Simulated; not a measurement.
# The complex Ba_Ca-F_O in CaO (Fm-3m) at charge +2

Aim: the structure, spin and electronic states of Ba_Ca-F_O in CaO (Fm-3m) with charge +2. The model is a cell of 54 host atoms with 1 Ca and 1 O taken out and 1 Ba and 1 F put in.

Calculated with an electronic-structure code; plane-wave PAW DFT, r2SCAN; relaxation and single points of a defect supercell at fixed charge in a uniform background.

**1. Set-up**

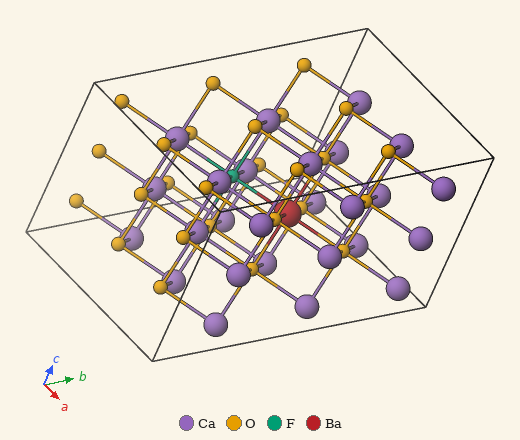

The starting structure, seen slightly off an axis (calcium purple, oxygen orange, fluorine teal, barium red).

The cell holds 54 atoms: 26 Ca, 26 O, 1 F and 1 Ba. Cell: a = 10.173 Å, b = 10.173 Å, c = 10.173 Å, α = 60.0°, β = 60.0°, γ = 60.0°. It derives from CaO (space group Fm-3m). Nearest the centre at fractional (0.583, 0.583, 0.417): Ba51 at 1.20 Å, F28 at 1.20 Å, O44 at 2.68 Å, O32 at 2.68 Å, O34 at 2.68 Å, O46 at 2.68 Å, Ca35 at 2.68 Å, Ca47 at 2.68 Å. The cell carries charge +2.

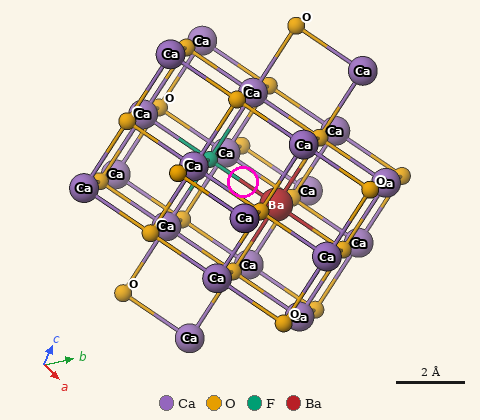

The atoms within 5 Å of the centre. A ring marks the centre wherever it is empty.

Structure file:

```xyz
54
Lattice="0.0000 7.1931 7.1931 7.1931 0.0000 7.1931 7.1931 7.1931 0.0000" Properties=species:S:1:pos:R:3 pbc="T T T"
Ca    0.0000    0.0000    0.0000
O     2.3977    2.3977    2.3977
Ca    2.3977    2.3977    0.0000
O     4.7954    4.7954    2.3977
Ca    4.7954    4.7954    0.0000
O     7.1931    7.1931    2.3977
Ca    2.3977    0.0000    2.3977
O     4.7954    2.3977    4.7954
Ca    4.7954    2.3977    2.3977
O     7.1931    4.7954    4.7954
Ca    7.1931    4.7954    2.3977
O     9.5908    7.1931    4.7954
Ca    4.7954    0.0000    4.7954
O     7.1931    2.3977    7.1931
Ca    7.1931    2.3977    4.7954
O     9.5908    4.7954    7.1931
Ca    9.5908    4.7954    4.7954
O    11.9885    7.1931    7.1931
Ca    0.0000    2.3977    2.3977
O     2.3977    4.7954    4.7954
Ca    2.3977    4.7954    2.3977
O     4.7954    7.1931    4.7954
Ca    4.7954    7.1931    2.3977
O     7.1931    9.5908    4.7954
Ca    2.3977    2.3977    4.7954
O     4.7954    4.7954    7.1931
Ca    4.7954    4.7954    4.7954
F     7.1931    7.1931    7.1931
Ca    7.1931    7.1931    4.7954
O     9.5908    9.5908    7.1931
Ca    4.7954    2.3977    7.1931
O     7.1931    4.7954    9.5908
Ca    7.1931    4.7954    7.1931
O     9.5908    7.1931    9.5908
Ca    9.5908    7.1931    7.1931
O    11.9885    9.5908    9.5908
Ca    0.0000    4.7954    4.7954
O     2.3977    7.1931    7.1931
Ca    2.3977    7.1931    4.7954
O     4.7954    9.5908    7.1931
Ca    4.7954    9.5908    4.7954
O     7.1931   11.9885    7.1931
Ca    2.3977    4.7954    7.1931
O     4.7954    7.1931    9.5908
Ca    4.7954    7.1931    7.1931
O     7.1931    9.5908    9.5908
Ca    7.1931    9.5908    7.1931
O     9.5908   11.9885    9.5908
Ca    4.7954    4.7954    9.5908
O     7.1931    7.1931   11.9885
Ba    7.1931    7.1931    9.5908
O     9.5908    9.5908   11.9885
Ca    9.5908    9.5908    9.5908
O    11.9885   11.9885   11.9885
```

Screening for the image-charge correction: ε∞ = 3.85, ε0 = 16.67, computed on the host (DFPT, PBEsol, on the r2SCAN cell), and a cell off the functional's own equilibrium shifts the ionic part.

The cell's shortest repeat is 10.2 Å.

Spin is on, and the cell's moment is fixed at 1 μB.

**2. Geometry, r2SCAN**

Each atom starts 0.05 Å or so off its site in a random direction: a symmetric start keeps its symmetry, and would miss off-centre moves and Jahn–Teller distortions. Forces are taken at one point at (¼, ¼, ¼). The cell holds 2 electrons fewer than the neutral one, with a uniform background that keeps it neutral on the whole. The electron count is odd, so at least one spin is unpaired; this run locks the moment at 1 μB.

Input file qp2_M1.relax/input.yaml:

```yaml
crystal:
  lattice:
    - [0.0, 2.39769239, 2.39769239]
    - [2.39769239, 0.0, 2.39769239]
    - [2.39769239, 2.39769239, 0.0]
  atoms:
    - { symbol: Ca, position: [0.0, 0.0, 0.0] }
    - { symbol: O, position: [0.5, 0.5, 0.5] }
  supercell: [3, 3, 3]
  defects:
    - { substitution: { at: 50, symbol: Ba } }
    - { substitution: { at: 27, symbol: F } }
total_charge: 2
basis:
  ecutwfc: 500
  xc_grid: 2
hamiltonian:
  xc: r2scan
  pseudopotentials: { kind: paw, paw: { folder: soft_1 } }
kpoints:
  mp_grid: { grid: [1, 1, 1], shift: [0.25, 0.25, 0.25] }
magnetization:
  spin_polarized: true
  initial_magnetization: 1
  spin_locking: { lock_magnetization: hard }
scf:
  occupations: { method: fixed }
  max_iter: 80
output:
  forces: true
  charged_corrections:
    epsilon: 3.85
    static_epsilon: 16.67
    defect_position: [0.583333, 0.583333, 0.416667]
relax:
  f_tol: 0.02
  max_steps: 80
  random_displacement: { amplitude: 0.05, seed: 2162 }
checkpoint:
  write: "../qp2_M1.relax.run"
  compress: false
  write_wavefunctions: true
  write_every: 100000
```

The run is started by

```bash
> dft run input.yaml --threads 4 --pin off --max-ram 15073MiB --backend cpu --events-out ev --progress --plain --runs-dir out
```

Numbers of over 12 decimals in the logs are rounded to 6 here.

Output:

```text
[... repeated set-up lines and file paths are left out, and long positions are rounded to six places ...]
Warning: This run holds its total moment fixed (magnetization.spin_locking.lock_magnetization: hard) and mixes its density by anderson or broyden (scf.mixing.algorithm, typed or taken by auto). [...]
Engine: dft, aarch64-unknown-linux-gnu
Pseudopotentials: kind: paw
Pseudopotential: Ca, paw, valence charge 10, recommended cutoff 500 eV (meta_gga), soft_1/Ca.paw
Pseudopotential: O, paw, valence charge 6, recommended cutoff 500 eV (meta_gga), soft_1/O.paw
Pseudopotential: F, paw, valence charge 7, recommended cutoff 500 eV (meta_gga), soft_1/F.paw
Pseudopotential: Ba, paw, valence charge 10, recommended cutoff 500 eV (meta_gga), soft_1/Ba.paw
Functional definition: r2SCAN
  parameter k0 = 0.174
  parameter k1 = 0.065
  parameter a1 = 4.9479
  exchange = r2scan_x(k0 = k0, k1 = k1, a1 = a1)
  correlation = r2scan_c
Crystal: 54 atoms, lattice volume = 744.345 Å³
Basis set: ecut = 500 eV, 18883 PW (Γ), exchange–correlation on 150×150×150 points (8 copies of the dense FFT grid, shifted against one another)
Bands: 270, of which v1, the nominal top of the filled ones, is band 216 counted from 1 (215 counted from 0)
Symmetry: 1 space group operations
k-points: 1
Non-local potential: Ca, projectors of the file, l = 0: 3, l = 1: 2, l = 2: 2
Non-local potential: O, projectors of the file, l = 0: 2, l = 1: 2, l = 2: 1
Non-local potential: F, projectors of the file, l = 0: 2, l = 1: 2, l = 2: 1
Non-local potential: Ba, projectors of the file, l = 0: 3, l = 1: 2, l = 2: 2, l = 3: 2
PAW form: soft (Blöchl's): semilocal exchange-correlation on the pseudo side does not see the compensation charge
PAW frozen core: Ca, regenerated for the run's functional (the file was generated under x = pbe(κ = 0.804, μ = 0.219515), c = pbe(β = 0.066725))
PAW frozen core: O, regenerated for the run's functional (the file was generated under x = pbe(κ = 0.804, μ = 0.219515), c = pbe(β = 0.066725))
PAW frozen core: F, regenerated for the run's functional (the file was generated under x = pbe(κ = 0.804, μ = 0.219515), c = pbe(β = 0.066725))
PAW frozen core: Ba, regenerated for the run's functional (the file was generated under x = pbe(κ = 0.804, μ = 0.219515), c = pbe(β = 0.066725))
PAW one-centre angular grid: Ca, 302 points (default); XC on 160 Gauss nodes
PAW one-centre angular grid: O, 302 points (default); XC on 160 Gauss nodes
PAW one-centre angular grid: F, 302 points (default); XC on 160 Gauss nodes
PAW one-centre angular grid: Ba, 302 points (default); XC on 160 Gauss nodes
Initial density: superposition of atomic densities (chi_scale 0.1, normalization cell, long waves kept (reshape's long-wave potential 0.14 eV rms))
Starting moments: Σ|m| = 1 μB on 54 of 54 sites
Initial wavefunctions: pseudopotential atomic-orbital guess
Functional: x = r2scan, c = r2scan; τ floored in thin density (d = 2e-4 eV/Å³)
SCF iter   1: F=—  HF=-69055.752663 eV  |F-HF|=—  |Δ(HF+E_count)|=         —  Δρ=6.74e-2 (↑5.52e-2 ↓6.74e-2)  dr2=1.27e2  dr2_τ=7.49e-1  dr2_m=6.82e-1  M=1.000 μB ∫|m|=1.091 μB  β_m=1.20  ethr=3.10e-3  ⟨swp⟩=5.0  Hψ=1649  notcnv=0  defer=108
preconditioner: auto → Resta (q_TF=auto, 2.491 Å⁻¹)  ε∞=3.1  [insulator: Δε(μ)=0.511 eV  Ē_g=18.365 eV  n_scr=180 (ndim 8)  ℏωp=26.4 eV  f_vac=0.000  ε∞_Penn≈3.1]
spin=Collinear: Resta preconditioning applied to the charge; magnetization (m = ρ↑ − ρ↓) channel mixes plain (no charge-response kernel on spin).
SCF iter   2: F=—  HF=-69038.598551 eV  |F-HF|=—  |Δ(HF+E_count)|=    1.72e1  Δρ=2.96e-2 (↑2.21e-2 ↓2.96e-2)  dr2=1.59e1  dr2_τ=4.52e-1  dr2_m=1.15e0  M=1.000 μB ∫|m|=1.122 μB  β_m=1.20  ethr=3.10e-3  ⟨swp⟩=6.0  Hψ=1726  notcnv=0  defer=105  κ⁻¹=1.0e0(r=1)
SCF iter   3: F=—  HF=-69037.973121 eV  |F-HF|=—  |Δ(HF+E_count)|=   6.25e-1  Δρ=1.70e-2 (↑1.54e-2 ↓1.70e-2)  dr2=7.94e0  dr2_τ=9.20e-2  dr2_m=2.08e-1  M=1.000 μB ∫|m|=1.187 μB  β_m=1.20  ethr=3.10e-3  ⟨swp⟩=2.5  Hψ=965  notcnv=0  defer=106  κ⁻¹=6.0e-2(r=2)
SCF iter   4: F=—  HF=-69038.277252 eV  |F-HF|=—  |Δ(HF+E_count)|=   3.04e-1  Δρ=1.08e-2 (↑9.95e-3 ↓1.08e-2)  dr2=3.78e0  dr2_τ=3.50e-2  dr2_m=1.47e-2  M=1.000 μB ∫|m|=1.203 μB  β_m=1.20  ethr=1.84e-3  ⟨swp⟩=4.0  Hψ=898  notcnv=0  defer=102  κ⁻¹=1.1e-2(r=3)
SCF iter   5: F=—  HF=-69038.969438 eV  |F-HF|=—  |Δ(HF+E_count)|=   6.92e-1  Δρ=2.24e-2 (↑5.26e-3 ↓2.24e-2)  dr2=4.75e0  dr2_τ=1.18e-1  dr2_m=8.70e-1  M=1.000 μB ∫|m|=1.331 μB  β_m=1.20  ethr=8.77e-4  ⟨swp⟩=6.0  Hψ=1146  notcnv=0  defer=102  κ⁻¹=6.0e-3(r=4)
SCF iter   6: F=—  HF=-69038.948007 eV  |F-HF|=—  |Δ(HF+E_count)|=   2.14e-2  Δρ=1.62e-2 (↑4.07e-3 ↓1.62e-2)  dr2=2.89e0  dr2_τ=5.34e-2  dr2_m=4.00e-1  M=1.000 μB ∫|m|=1.275 μB  β_m=1.20  ethr=8.77e-4  ⟨swp⟩=2.0  Hψ=691  notcnv=0  defer=101  κ⁻¹=8.9e-4(r=5)
SCF iter   7: F=—  HF=-69038.844587 eV  |F-HF|=—  |Δ(HF+E_count)|=   1.03e-1  Δρ=1.03e-2 (↑2.86e-3 ↓1.03e-2)  dr2=1.07e0  dr2_τ=2.29e-2  dr2_m=1.75e-1  M=1.000 μB ∫|m|=1.235 μB  β_m=1.20  ethr=6.71e-4  ⟨swp⟩=4.5  Hψ=656  notcnv=0  defer=101  κ⁻¹=5.4e-4(r=6)
SCF iter   8: F=—  HF=-69038.842953 eV  |F-HF|=—  |Δ(HF+E_count)|=   1.63e-3  Δρ=3.73e-3 (↑1.95e-3 ↓3.73e-3)  dr2=1.63e-1  dr2_τ=3.22e-3  dr2_m=2.15e-2  M=1.000 μB ∫|m|=1.191 μB  β_m=1.20  ethr=2.48e-4  ⟨swp⟩=2.0  Hψ=690  notcnv=0  defer=105  κ⁻¹=5.3e-4(r=7)
SCF iter   9: F=—  HF=-69038.861797 eV  |F-HF|=—  |Δ(HF+E_count)|=   1.88e-2  Δρ=2.08e-3 (↑1.17e-3 ↓2.08e-3)  dr2=5.11e-2  dr2_τ=1.14e-3  dr2_m=5.14e-3  M=1.000 μB ∫|m|=1.198 μB  β_m=1.20  ethr=3.77e-5  ⟨swp⟩=3.5  Hψ=826  notcnv=0  defer=105  κ⁻¹=2.0e-4(r=8)
SCF iter  10: F=—  HF=-69038.862980 eV  |F-HF|=—  |Δ(HF+E_count)|=   1.18e-3  Δρ=1.78e-3 (↑9.21e-4 ↓1.78e-3)  dr2=3.83e-2  dr2_τ=7.29e-4  dr2_m=4.16e-3  M=1.000 μB ∫|m|=1.191 μB  β_m=1.20  ethr=1.19e-5  ⟨swp⟩=3.0  Hψ=633  notcnv=0  defer=105  κ⁻¹=4.3e-4(r=8)
SCF iter  11: F=—  HF=-69038.866152 eV  |F-HF|=—  |Δ(HF+E_count)|=   3.17e-3  Δρ=6.99e-4 (↑3.47e-4 ↓6.99e-4)  dr2=5.84e-3  dr2_τ=1.34e-4  dr2_m=7.59e-4  M=1.000 μB ∫|m|=1.194 μB  β_m=1.20  ethr=8.88e-6  ⟨swp⟩=3.0  Hψ=716  notcnv=0  defer=105  κ⁻¹=9.1e-5(r=8)
SCF iter  12: F=—  HF=-69038.868538 eV  |F-HF|=—  |Δ(HF+E_count)|=   2.39e-3  Δρ=1.28e-3 (↑1.62e-4 ↓1.28e-3)  dr2=1.63e-2  dr2_τ=2.91e-4  dr2_m=2.84e-3  M=1.000 μB ∫|m|=1.193 μB  β_m=1.20  ethr=1.35e-6  ⟨swp⟩=2.0  Hψ=842  notcnv=0  defer=105  κ⁻¹=3.8e-5(r=8)
[...]
relax step   3: F+E_penalty+E_count = -69040.55827846 eV  Δ(F+E_penalty+E_count) = -1.686e-1 eV  max|allowed force component| = 1.191e-1 eV/Å  Δτ_max = 0.0570 Å  (13 SCF iters, dr2 threshold 3.00e-5 eV, accepted)
relax step   4: F+E_penalty+E_count = -69040.56504614 eV  Δ(F+E_penalty+E_count) = -6.768e-3 eV  max|allowed force component| = 1.075e-1 eV/Å  Δτ_max = 0.0293 Å  (14 SCF iters, dr2 threshold 8.86e-7 eV, accepted)
relax step   5: F+E_penalty+E_count = -69040.57207355 eV  Δ(F+E_penalty+E_count) = -7.027e-3 eV  max|allowed force component| = 5.020e-2 eV/Å  Δτ_max = 0.0190 Å  (11 SCF iters, dr2 threshold 7.22e-7 eV, accepted)
relax step   6: F+E_penalty+E_count = -69040.56188041 eV  Δ(F+E_penalty+E_count) = +1.019e-2 eV  max|allowed force component| = 1.573e-1 eV/Å  Δτ_max = 0.0338 Å  (12 SCF iters, dr2 threshold 5.50e-7 eV, rejected (line search))
relax step   7: F+E_penalty+E_count = -69040.57246243 eV  Δ(F+E_penalty+E_count) = -3.889e-4 eV  max|allowed force component| = 4.361e-2 eV/Å  Δτ_max = 0.0150 Å  (14 SCF iters, accepted)
relax step   8: F+E_penalty+E_count = -69040.57307961 eV  Δ(F+E_penalty+E_count) = -6.172e-4 eV  max|allowed force component| = 8.212e-3 eV/Å  Δτ_max = 0.0063 Å  (11 SCF iters, dr2 threshold 4.15e-7 eV, accepted)
iter 1 solved again at ethr=2.96e-12 eV; its pass at ethr=3.10e-3 eV (dr2=1.28e-8 eV) is discarded
SCF iter   1: F=—  HF=-69040.573080 eV  |F-HF|=—  |Δ(HF+E_count)|=         —  Δρ=1.00e-6 (↑8.60e-7 ↓1.00e-6)  dr2=1.27e-8  dr2_τ=4.37e-10  dr2_m=5.74e-10  M=1.000 μB ∫|m|=1.226 μB  β_m=1.20  ethr=2.96e-12  ⟨swp⟩=3.0  Hψ=1741  notcnv=0  defer=99
SCF iter   2: F=-69040.573080 eV  HF=-69040.573080 eV  |F-HF|=1.94e-9  |Δ(HF+E_count)|=   1.22e-9  Δρ=6.81e-7 (↑6.09e-7 ↓6.81e-7)  dr2=5.52e-9  dr2_τ=2.05e-10  dr2_m=2.64e-10  M=1.000 μB ∫|m|=1.226 μB  ethr=2.95e-12  ⟨swp⟩=1.0  Hψ=1282  notcnv=0
SCF 9 converged in 2 iterations: F = -69040.573080 eV  dr2 = 5.52e-9
relax step   9: F+E_penalty+E_count = -69040.57307961 eV  Δ(F+E_penalty+E_count) = -3.492e-9 eV  max|allowed force component| = 8.229e-3 eV/Å  Δτ_max = 0.0000 Å  (2 SCF iters, accepted)
NSCF: frozen V_eff on 1 k-points
the band table was solved once a step of the walk had ended and its energy, with any forces and stress, was formed, with the checks that follow a solve (2484 applications of the Hamiltonian). They found nothing against the state; [...]
iter 1 solved again at ethr=1.32e-12 eV; its pass at ethr=3.10e-3 eV (dr2=5.71e-9 eV) is discarded
SCF iter   1: F=—  HF=-69040.573080 eV  |F-HF|=—  |Δ(HF+E_count)|=         —  Δρ=6.81e-7 (↑6.10e-7 ↓6.81e-7)  dr2=5.53e-9  dr2_τ=2.05e-10  dr2_m=2.64e-10  M=1.000 μB ∫|m|=1.226 μB  β_m=1.20  ethr=1.32e-12  ⟨swp⟩=2.0  Hψ=1901  notcnv=0
SCF iter   2: F=-69040.573080 eV  HF=-69040.573080 eV  |F-HF|=3.93e-10  |Δ(HF+E_count)|=   1.32e-9  Δρ=5.56e-7 (↑4.41e-7 ↓5.56e-7)  dr2=4.25e-9  dr2_τ=1.09e-10  dr2_m=1.51e-10  M=1.000 μB ∫|m|=1.226 μB  ethr=1.28e-12  ⟨swp⟩=2.0  Hψ=927  notcnv=0
SCF 10 converged in 2 iterations: F = -69040.573080 eV  dr2 = 4.25e-9
NSCF: frozen V_eff on 1 k-points
the band table was solved once a step of the walk had ended and its energy, with any forces and stress, was formed, with the checks that follow a solve (1776 applications of the Hamiltonian). They found nothing against the state; [...]
SCF converged after 2 iterations
Stability not checked: this state was not tested for a lower state beside it, because the mixer in use, unlike msr1, does not test its closes by its own steps (another_mixer; see scf.mixing.algorithm and scf.lower_state_search)
Magnetization: 1.0000 μB (216.0000 up, 215.0000 down)
Absolute magnetization: 1.2278 μB (∫|ρ↑−ρ↓|, with the PAW one-centre terms)
Spin contamination: 0.0028 ħ² per cell (⟨S²⟩ above its minimum at these occupations)
Per-site moments (μB) at R_I (Å): [(-0.000616995, 0.946282), (0.055536, 0.974536), (-0.00073521, 0.989067), [... 51 left out ...]
Free energy (F): -69040.573080 eV
Harris-Foulkes:  -69040.573080 eV  (|F-HF|=3.93e-10)
Internal energy: -69040.573080 eV  (E = F + TS)
E sigma→0 (E₀):  -69040.573080 eV
Fermi energy:    7.602746 (↑ 7.570648, ↓ 7.602746) eV
--- Per-component energies (eV) ---
  E_band       = -2885.643160
  E_kinetic    = 11442.998506
  E_local      = -23804.407655  (includes V_loc(G=0)·N_el)
  E_nonlocal   = 3851.605492
  E_hartree    = 7946.877342
  E_xc         = -5452.325308
  E_vxc        = -7644.582392  (∫ρ·V_xc dr)
  E_paw        = -32361.445914  (= ΣΔE_a)
  E_vpaw       = -3094.298701  (= ΣTr[D̂ρ^β])
  E_aug_tail   = 0.007259  (compensation charges beyond the density's cutoff)
  E_vtau       = 469.279650  (kinetic-family band-sum trace: ∫τ·v_τ [+ j·A + Jᵃ·Aᵃ] dr)
  E_ewald      = -30657.354056
  E_core_change = -6.528746  (= ΣΔE_core)
  E_smearing   = -0.000000  (= −TS)
  E_closure    = -0.000000  (closes the sum)
  E_deformation_potential = 39.336205  (in the stress; not in F)
  Σ components = -69040.573080   (vs F -69040.573080, Δ=0.00e0)
--- Forces (eV/Å), atoms counted from 1 ---
  atom   1  Ca    -0.00358214     0.00229692     0.00374026
  atom   2  O     -0.00033617     0.00145181     0.00201231
  [... 25 atoms left out ...]
  atom  28  F     -0.00017635     0.00120188     0.00273469
  [... 3 atoms left out ...]
  atom  32  O      0.00380544     0.00098986     0.00083590
  atom  33  Ca    -0.00087873    -0.00149571    -0.00006828
  atom  34  O     -0.00202826    -0.00359121     0.00223693
  atom  35  Ca     0.00012277    -0.00112885     0.00128338
  [... 8 atoms left out ...]
  atom  44  O     -0.00076987     0.00319586    -0.00140232
  atom  45  Ca    -0.00185782    -0.00124433     0.00027841
  atom  46  O     -0.00445723    -0.00008435    -0.00069480
  atom  47  Ca    -0.00095809     0.00138562     0.00067936
  [... 3 atoms left out ...]
  atom  51  Ba     0.00323390     0.00016432    -0.00247907
  [... 3 atoms left out ...]
  max |Σ_I F_I| component: 4.60e-2 eV/Å
--- Charged-cell corrections in eV (Makov–Payne, q = +2.000 e, ε = 16.670) ---
  F (periodic)     = -69040.573080  (uncorrected; the corrections below are reported, never added to it)
  E_corr1          = +0.550589  (monopole, q²α_M/2εL)
  F Makov-Payne    = -69040.022490  (F + E_corr1; no measured alignment; for a localised charge, not one spread in a band: unchecked)
  no potential alignment in this run, which stands beside a crystal: run the host's input off dft write-host-input, and read the two finished runs by dft place-levels (neither reads a slab, a wire or a sheet, whose cell leaves a vacuum)
--- Band table (eV) ---
  k-point 0 ↑: bands = ["-31.4119", "-31.3968", "-31.3964", "-31.3842", [... 262 left out ...] "16.1383", "16.1590", "16.1658", "16.2005"]
  k-point 0 ↓: bands = ["-31.4133", "-31.3982", "-31.3978", "-31.3856", [... 262 left out ...] "16.1463", "16.1651", "16.1732", "16.2072"]
--- Relaxed structure (9 steps of the walk, 8 accepted, 0 SCFs on fresh bases) ---
  F+E_penalty+E_count = -69040.57307961 eV   max|allowed force component| = 8.229e-3 eV/Å
  atoms:
    - { symbol: Ca, position: [0.001436, -0.000316, -0.000736] }
    - { symbol: O, position: [0.167657, 0.165996, 0.165913] }
    [... 25 atoms left out ...]
    - { symbol: F, position: [0.487006, 0.485305, 0.513608] }
    [... 3 atoms left out ...]
    - { symbol: O, position: [0.490138, 0.842070, 0.159306] }
    - { symbol: Ca, position: [0.324224, 0.672185, 0.327337] }
    - { symbol: O, position: [0.490161, 0.841752, 0.508151] }
    - { symbol: Ca, position: [0.324258, 0.672153, 0.675869] }
    [... 8 atoms left out ...]
    - { symbol: O, position: [0.843720, 0.488493, 0.159356] }
    - { symbol: Ca, position: [0.673874, 0.322504, 0.327396] }
    - { symbol: O, position: [0.843411, 0.488532, 0.508117] }
    - { symbol: Ca, position: [0.673857, 0.322562, 0.675829] }
    [... 3 atoms left out ...]
    - { symbol: Ba, position: [0.668559, 0.666897, 0.331978] }
    [... 3 atoms left out ...]
```

The job ended after 6.2 min (4 threads of Arm Neoverse V2, shared host; peak memory 3.3 GiB).

(Continued in part 2 of 2.)

[Logs are printed without paths, hosts, clocks, repeated set-up lines and the standing remarks that a program may print on its own settings, such as how far it seeks lower states.]

[Hosts, paths, dates, database ids (printed as entryN), source tags and the programs' standing remarks are cut or masked in the printed files.]

[A defect's name tells the site on which it was built; relaxed atoms can leave that site.]

[For some hosts the program warned that the k-mesh of the response run may be too coarse for force constants and the static dielectric constant; such warnings are not shown here.]
